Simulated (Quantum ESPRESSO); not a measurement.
# Angle-resolved view of monolayer T-TaS2, part 2 of 3

Aim: the bands that angle-resolved photoemission would see on monolayer T-TaS2, and the vacuum level. The plain 1×1 cell leaves out the charge-density wave that the real sheet forms. Spin–orbit coupling is left out of the bands unless a step names it.

Quantum ESPRESSO 7.5; DFT, PBEsol, plane waves, ultrasoft GBRV pseudopotentials, scalar-relativistic.

So far: The starting structure; Relaxing the atoms.

## (3) Self-consistent run

The self-consistent run comes first.

Input file scf.in:

```
&control
  calculation = 'scf'
  prefix = 'pes'
  outdir = './tmp'
  pseudo_dir = './pp'
  tprnfor = .true.
/
&system
  ibrav = 0
  nat = 3
  ntyp = 2
  ecutwfc = 40.0
  ecutrho = 200.0
  occupations = 'smearing'
  nbnd = 21
  smearing = 'fd'
  degauss = 0.00147
  nspin = 2
  starting_magnetization(2) = -0.046
/
&electrons
  conv_thr = 1.8e-08
  mixing_beta = 0.3
  electron_maxstep = 120
  mixing_mode = 'local-TF'
/
ATOMIC_SPECIES
S 32.0600 s_pbesol_v1.4.uspp.F.UPF
Ta 180.9479 ta_pbesol_v1.uspp.F.UPF
CELL_PARAMETERS angstrom
 3.350000240 0.000000000 0.000000000
 -1.675000120 2.901183960 0.000000000
 0.000000000 0.000000000 17.930001930
ATOMIC_POSITIONS crystal
S 0.333333330 0.666666670 0.584175410
Ta 0.000000000 0.000000000 0.500000000
S 0.666666670 0.333333330 0.415824590
K_POINTS automatic
12 12 1 0 0 0
```

On the command line:

```console
> OMP_NUM_THREADS=1 mpirun -n 4 pw.x -nk 4 -in scf.in > scf.out
```

Output:

```text
[banner, memory and clock lines left out]
Program PWSCF v.7.5 starts

          URL

     Message from routine setup:
     using ibrav=0 with symmetry is DISCOURAGED, use correct ibrav instead

     G-vector sticks info

     bravais-lattice index     =            0
     lattice parameter (alat)  =       6.3306  a.u.
     unit-cell volume          =    1175.9722 (a.u.)^3
     number of atoms/cell      =            3
     number of atomic types    =            2
     number of electrons       =        25.00
     number of Kohn-Sham states=           21
     kinetic-energy cutoff     =      40.0000  Ry
     charge density cutoff     =     200.0000  Ry
     scf convergence threshold =      1.8E-08
     mixing beta               =       0.3000
     number of iterations used =            8  local-TF  mixing
     Exchange-correlation= SLA  PW   PSX  PSC
                           (   1   4  10   8   0   0   0)

     celldm(1)=   6.330583  celldm(2)=   0.000000  celldm(3)=   0.000000
     celldm(4)=   0.000000  celldm(5)=   0.000000  celldm(6)=   0.000000

     crystal axes: (cart. coord. in units of alat)
               a(1) = (   1.000000   0.000000   0.000000 )
               a(2) = (  -0.500000   0.866025   0.000000 )
               a(3) = (   0.000000   0.000000   5.352239 )

     reciprocal axes: (cart. coord. in units 2 pi/alat)
               b(1) = (  1.000000  0.577351 -0.000000 )
               b(2) = (  0.000000  1.154701  0.000000 )
               b(3) = (  0.000000 -0.000000  0.186838 )

     PseudoPot. # 1 for S  read from file:
     ./pp/s_pbesol_v1.4.uspp.F.UPF
     Pseudo is Ultrasoft + core correction, Zval =  6.0
     Generated by new atomic code, or converted to UPF format
     Using radial grid of  907 points,  6 beta functions with:
                l(1) =   0
                l(2) =   0
                l(3) =   1
                l(4) =   1
                l(5) =   2
                l(6) =   2
     Q(r) pseudized with  8 coefficients,  rinner =    1.300   1.300   1.300
                                                       1.300   1.300

     PseudoPot. # 2 for Ta read from file:
     ./pp/ta_pbesol_v1.uspp.F.UPF
     Pseudo is Ultrasoft + core correction, Zval = 13.0
     Generated by new atomic code, or converted to UPF format
     Using radial grid of  921 points,  7 beta functions with:
                l(1) =   0
                l(2) =   0
                l(3) =   1
                l(4) =   1
                l(5) =   2
                l(6) =   2
                l(7) =   3
     Q(r) pseudized with  6 coefficients,  rinner =    1.300   1.300   1.300
                                                       1.300   1.300   1.300
                                                       1.300

     atomic species   valence    mass     pseudopotential
     S                 6.00    32.06000     S ( 1.00)
     Ta               13.00   180.94790     Ta( 1.00)

     Starting magnetic structure
     atomic species   magnetization
     S               0.000
     Ta             -0.046

     12 Sym. Ops., with inversion, found

   Cartesian axes

     site n.     atom                  positions (alat units)
         1        S      tau(   1) = (  -0.0000000   0.5773500   3.1266464  )
         2        Ta     tau(   2) = (   0.0000000   0.0000000   2.6761195  )
         3        S      tau(   3) = (   0.5000000   0.2886750   2.2255926  )

     number of k points=    19  Fermi-Dirac smearing, width (Ry)=  0.0015
                       cart. coord. in units 2pi/alat
        k(    1) = (   0.0000000   0.0000000   0.0000000), wk =   0.0069444
        k(    2) = (   0.0000000   0.0962251   0.0000000), wk =   0.0416667
        k(    3) = (   0.0000000   0.1924502   0.0000000), wk =   0.0416667
        k(    4) = (   0.0000000   0.2886753   0.0000000), wk =   0.0416667
        k(    5) = (   0.0000000   0.3849004   0.0000000), wk =   0.0416667
        k(    6) = (   0.0000000   0.4811254   0.0000000), wk =   0.0416667
        k(    7) = (   0.0000000  -0.5773505   0.0000000), wk =   0.0208333
        k(    8) = (   0.0833333   0.1443376   0.0000000), wk =   0.0416667
        k(    9) = (   0.0833333   0.2405627   0.0000000), wk =   0.0833333
        k(   10) = (   0.0833333   0.3367878   0.0000000), wk =   0.0833333
        k(   11) = (   0.0833333   0.4330129   0.0000000), wk =   0.0833333
        k(   12) = (   0.0833333   0.5292380   0.0000000), wk =   0.0833333
        k(   13) = (   0.1666667   0.2886753   0.0000000), wk =   0.0416667
        k(   14) = (   0.1666667   0.3849004   0.0000000), wk =   0.0833333
        k(   15) = (   0.1666667   0.4811254   0.0000000), wk =   0.0833333
        k(   16) = (   0.1666667   0.5773505   0.0000000), wk =   0.0416667
        k(   17) = (   0.2500000   0.4330129   0.0000000), wk =   0.0416667
        k(   18) = (   0.2500000   0.5292380   0.0000000), wk =   0.0833333
        k(   19) = (   0.3333333   0.5773505   0.0000000), wk =   0.0138889

     Dense  grid:    56259 G-vectors     FFT dimensions: (  30,  30, 160)

     Smooth grid:    40187 G-vectors     FFT dimensions: (  25,  25, 144)

     Generating pointlists ...
     new r_m :   0.3021 (alat units)  1.9124 (a.u.) for type    1
     new r_m :   0.3021 (alat units)  1.9124 (a.u.) for type    2

     Initial potential from superposition of free atoms

     starting charge      24.9989, renormalised to      25.0000

     negative rho (up, down):  4.295E-02 4.712E-02
     Starting wfcs are   21 randomized atomic wfcs

     per-process dynamical memory:    68.1 Mb

     Self-consistent Calculation

     iteration #  1     ecut=    40.00 Ry     beta= 0.30
     Davidson diagonalization with overlap
     ethr =  1.00E-02,  avg # of iterations =  7.8

     Threshold (ethr) on eigenvalues was too large:
     Diagonalizing with lowered threshold

     Davidson diagonalization with overlap
     ethr =  4.74E-04,  avg # of iterations =  3.5

     negative rho (up, down):  4.349E-02 4.649E-02

     total energy              =    -190.02709724 Ry
     estimated scf accuracy    <       0.12669974 Ry

     total magnetization       =    -0.17 Bohr mag/cell
     absolute magnetization    =     0.19 Bohr mag/cell

     iteration #  2     ecut=    40.00 Ry     beta= 0.30
     Davidson diagonalization with overlap
     ethr =  5.07E-04,  avg # of iterations =  1.0

     negative rho (up, down):  4.541E-02 4.571E-02

     total energy              =    -189.99976091 Ry
     estimated scf accuracy    <       0.06979580 Ry

     total magnetization       =    -0.14 Bohr mag/cell
[...]
Davidson diagonalization with overlap
     ethr =  4.11E-08,  avg # of iterations =  2.4

     negative rho (up, down):  4.699E-02 4.700E-02

     total energy              =    -190.00861514 Ry
     estimated scf accuracy    <       0.00000125 Ry

     total magnetization       =     0.01 Bohr mag/cell
     absolute magnetization    =     0.01 Bohr mag/cell

     iteration # 12     ecut=    40.00 Ry     beta= 0.30
     Davidson diagonalization with overlap
     ethr =  4.98E-09,  avg # of iterations =  4.2

     negative rho (up, down):  4.701E-02 4.701E-02

     total energy              =    -190.00861559 Ry
     estimated scf accuracy    <       0.00000020 Ry

     total magnetization       =     0.00 Bohr mag/cell
     absolute magnetization    =     0.00 Bohr mag/cell

     iteration # 13     ecut=    40.00 Ry     beta= 0.30
     Davidson diagonalization with overlap
     ethr =  7.98E-10,  avg # of iterations =  2.3

     negative rho (up, down):  4.701E-02 4.701E-02

     total energy              =    -190.00861575 Ry
     estimated scf accuracy    <       0.00000009 Ry

     total magnetization       =     0.00 Bohr mag/cell
     absolute magnetization    =     0.00 Bohr mag/cell

     iteration # 14     ecut=    40.00 Ry     beta= 0.30
     Davidson diagonalization with overlap
     ethr =  3.75E-10,  avg # of iterations =  2.0

     negative rho (up, down):  4.701E-02 4.701E-02

     Magnetic moment per site  (integrated on atomic sphere of radius R)
     atom   1 (R=0.302)  charge=  4.2899  magn= -0.0000
     atom   2 (R=0.302)  charge=  9.5429  magn=  0.0009
     atom   3 (R=0.302)  charge=  4.2899  magn= -0.0000

     End of self-consistent calculation

 ------ SPIN UP ------------

          k = 0.0000 0.0000 0.0000 (  5001 PWs)   bands (ev):

   -68.7421 -35.1929 -35.1606 -35.1606 -14.7809 -13.2009  -6.2613  -3.9220
    -3.9220  -2.5797  -0.6922  -0.6922   0.1214   0.1214   0.5008   4.1856
     4.1856   4.3760   4.7327   5.1727   5.4617

          k = 0.0000 0.0962 0.0000 (  5029 PWs)   bands (ev):

   -68.7412 -35.1893 -35.1811 -35.1652 -14.6738 -13.1904  -6.1359  -4.2477
    -3.8667  -2.3020  -1.5250  -1.1268   0.1909   0.5875   0.8040   3.8030
     4.1435   4.5570   4.9061   5.3994   5.9826

          k = 0.0000 0.1925 0.0000 (  5051 PWs)   bands (ev):

   -68.7388 -35.2361 -35.1788 -35.1780 -14.3705 -13.1602  -5.7881  -4.7542
    -3.7448  -2.8684  -1.9775  -1.6721  -0.0693   1.2178   1.2980   3.4145
     4.1236   4.9870   5.3578   5.9395   6.8695

          k = 0.0000 0.2887 0.0000 (  5053 PWs)   bands (ev):

   -68.7356 -35.3101 -35.1953 -35.1644 -13.9310 -13.1063  -5.4624  -4.9749
    -4.1356  -3.6796  -2.0432  -1.9871  -0.4853   1.7044   1.7505   3.6425
     4.2599   5.6068   5.9829   6.5852   6.9139

          k = 0.0000 0.3849 0.0000 (  5023 PWs)   bands (ev):

   -68.7323 -35.3829 -35.2124 -35.1497 -13.5028 -12.9755  -5.8396  -5.0318
    -4.4028  -3.7525  -2.4770  -2.0338  -0.8153   2.0826   2.2360   4.4208
     4.4944   5.8536   6.3006   6.4430   7.0579

          k = 0.0000 0.4811 0.0000 (  5041 PWs)   bands (ev):

   -68.7300 -35.4356 -35.2250 -35.1393 -13.3104 -12.6900  -6.5390  -5.0110
    -4.1757  -3.8695  -2.7987  -1.9706  -0.9914   2.4024   2.7785   4.6822
     4.9483   5.4072   5.6708   7.3633   7.7894

          k = 0.0000-0.5774 0.0000 (  5046 PWs)   bands (ev):

   -68.7291 -35.4548 -35.2296 -35.1355 -13.2748 -12.5280  -6.8406  -4.8359
    -4.3265  -3.9198  -2.7780  -1.9371  -1.0546   2.5459   3.1078   4.7455
     4.7501   4.9104   6.4073   7.1367   8.3956

          k = 0.0833 0.1443 0.0000 (  5059 PWs)   bands (ev):

   -68.7396 -35.2178 -35.1825 -35.1748 -14.4683 -13.1704  -5.8953  -4.6258
    -3.8010  -2.3546  -2.0862  -1.7066   0.2988   0.7300   1.3030   3.5807
     3.9625   4.8553   5.2177   5.7810   6.7005

          k = 0.0833 0.2406 0.0000 (  5048 PWs)   bands (ev):

[...]
3.9474   5.3634   5.7738   6.3476   7.4732

          k = 0.0833 0.3368 0.0000 (  5029 PWs)   bands (ev):

[...]
4.4649   6.0631   6.4107   6.8087   7.0482

          k = 0.0833 0.4330 0.0000 (  5010 PWs)   bands (ev):

[...]
5.1704   5.8041   6.2432   7.0058   7.6036

          k = 0.0833 0.5292 0.0000 (  5023 PWs)   bands (ev):

[...]
4.9859   5.4670   6.3141   7.7365   8.0665

          k = 0.1667 0.2887 0.0000 (  5037 PWs)   bands (ev):

[...]
4.4084   5.9483   6.4161   6.9147   7.3146

          k = 0.1667 0.3849 0.0000 (  5024 PWs)   bands (ev):

[...]
5.1471   6.5558   6.8331   7.1456   7.4819

          k = 0.1667 0.4811 0.0000 (  5006 PWs)   bands (ev):

[...]
5.3967   6.2781   6.6988   7.6008   8.0827

          k = 0.1667 0.5774 0.0000 (  4996 PWs)   bands (ev):

[...]
5.1019   6.2537   6.6857   8.2404   8.5702

          k = 0.2500 0.4330 0.0000 (  5004 PWs)   bands (ev):

[...]
------ SPIN DOWN ----------

[...]
k = 0.0000-0.5774 0.0000 (  5046 PWs)   bands (ev):

[...]
k = 0.0833 0.5292 0.0000 (  5023 PWs)   bands (ev):

[...]
4.9865   5.4676   6.3147   7.7370   8.0666

          k = 0.1667 0.2887 0.0000 (  5037 PWs)   bands (ev):

[...]
4.4090   5.9484   6.4163   6.9149   7.3154

          k = 0.1667 0.3849 0.0000 (  5024 PWs)   bands (ev):

[...]
5.1477   6.5561   6.8335   7.1460   7.4813

          k = 0.1667 0.4811 0.0000 (  5006 PWs)   bands (ev):

[...]
5.3974   6.2787   6.6995   7.6010   8.0830

          k = 0.1667 0.5774 0.0000 (  4996 PWs)   bands (ev):

   -68.7276 -35.4287 -35.2751 -35.1306 -13.0852 -12.5900  -6.4376  -5.0900
    -4.1976  -3.8650  -3.4830  -2.8637   0.1462   2.2990   2.5668   3.9651
     5.1025   6.2543   6.6864   8.2407   8.5705

          k = 0.2500 0.4330 0.0000 (  5004 PWs)   bands (ev):

   -68.7283 -35.3982 -35.2855 -35.1341 -12.9494 -12.9085  -5.8163  -5.2865
    -4.2161  -3.8844  -3.8394  -2.7733   0.8712   1.1688   2.8079   3.5634
     5.5312   6.6633   7.2876   7.3293   7.9627

          k = 0.2500 0.5292 0.0000 (  4993 PWs)   bands (ev):

   -68.7272 -35.4005 -35.3160 -35.1288 -12.9095 -12.6940  -5.9602  -5.2622
    -4.6271  -3.8127  -3.6569  -3.0936   0.8528   1.7137   2.3902   3.8796
     5.1573   6.5866   7.3578   8.0828   8.9873

          k = 0.3333 0.5774 0.0000 (  4986 PWs)   bands (ev):

   -68.7267 -35.3643 -35.3643 -35.1269 -12.7575 -12.7575  -5.4855  -5.3211
    -5.3211  -3.5749  -3.5749  -3.4145   1.3800   1.7421   1.7421   4.4958
     4.4958   6.5170   8.4253   8.4983   8.4983

     the Fermi energy is     0.0853 ev

!    total energy              =    -190.00861581 Ry
     estimated scf accuracy    <          2.9E-09 Ry
     smearing contrib. (-TS)   =      -0.00019514 Ry
     internal energy E=F+TS    =    -190.00842067 Ry

     The total energy is F=E-TS. E is the sum of the following terms:
     one-electron contribution =    -790.43847139 Ry
     hartree contribution      =     395.21839213 Ry
     xc contribution           =     -58.76960220 Ry
     ewald contribution        =     263.98126079 Ry

     total magnetization       =     0.00 Bohr mag/cell
     absolute magnetization    =     0.00 Bohr mag/cell

     convergence has been achieved in  14 iterations

     negative rho (up, down):  4.701E-02 4.701E-02

     Forces acting on atoms (cartesian axes, Ry/au):

     atom    1 type  1   force =     0.00000000    0.00000000    0.00822503
     atom    2 type  2   force =     0.00000000    0.00000000    0.00000000
     atom    3 type  1   force =     0.00000000    0.00000000   -0.00822503

     Total force =     0.011632     Total SCF correction =     0.000007

     XML data file, charge density, pseudopotentials, collected wavefunctions

                                        0.00s GPU  (     797 calls)
```

It took 37 s on 4 MPI ranks of Arm Neoverse V1, shared host.

Numbers from this step:

```
free energy  : -2585.1989 eV
Fermi energy : 0.08527 eV
site moments : 0, 9.00e-4, 0 μB
```

## (4) Planar potential and vacuum level

pp.x writes the bare plus Hartree potential and average.x takes its planar mean, whose flat part in the vacuum is the vacuum level.

Input file pp.in:

```
&inputpp
  prefix = 'pes'
  outdir = './tmp'
  filplot = 'v.dat'
  plot_num = 11
/
```

Input file average.in:

```
1
v.dat
1.0
400
3
3.779
```

On the command line:

```console
> OMP_NUM_THREADS=1 pp.x -in pp.in > pp.out
> OMP_NUM_THREADS=1 average.x < average.in > average.out
```

Output:

```text
[banner, memory and clock lines left out]
Program POST-PROC v.7.5 starts

          URL

     ./tmp/pes.save/

     IMPORTANT: XC functional enforced from input :
     Exchange-correlation= PBESOL
                           (   1   4  10   8   0   0   0)
     Any further DFT definition will be discarded
     Please, verify this is what you really want

     G-vector sticks info

     negative rho (up, down):  4.701E-02 4.701E-02

     Calling punch_plot, plot_num =  11
     Writing data to file  v.dat
     Message from routine chdens:
     namelist plot not found or invalid, exiting
```

Wall time 2.3 s (1 MPI rank).

This step gave:

- work function, upper face: 5.045 eV
- work function, lower face: 5.045 eV

From the Fermi level. Planar mean, electrostatic potential against z:

```csv
z (Å),"planar mean, electrostatic potential (eV)"
0,5.04
1,5.04
2,5.04
3,5.04
4,5.04
5,5.03
6,4.61
7,-4.99
8,-7.63
9,-7.29
10,-8.38
11,-3.32
12,4.69
13,5.03
14,5.04
15,5.04
16,5.04
17,5.04
```

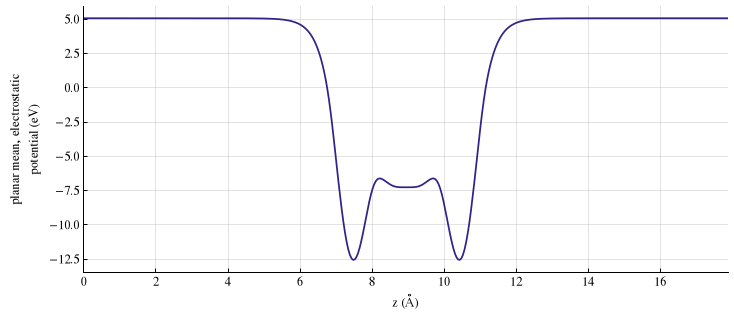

Planar mean, electrostatic potential, plotted against z.

(Part 2 of 3 ends here.)

[Logs are printed without paths, hosts, clocks, repeated set-up lines and the standing remarks that a program may print on its own settings, such as how far it seeks lower states.]

[Hosts, paths, dates, database ids (printed as entryN), source tags and the programs' standing remarks are cut or masked in the printed files.]

[Maps of the electrostatic potential energy from the unnamed code leave out the sawtooth potential of an applied field or a dipole correction, so their vacuum need not be flat; work functions include it.]
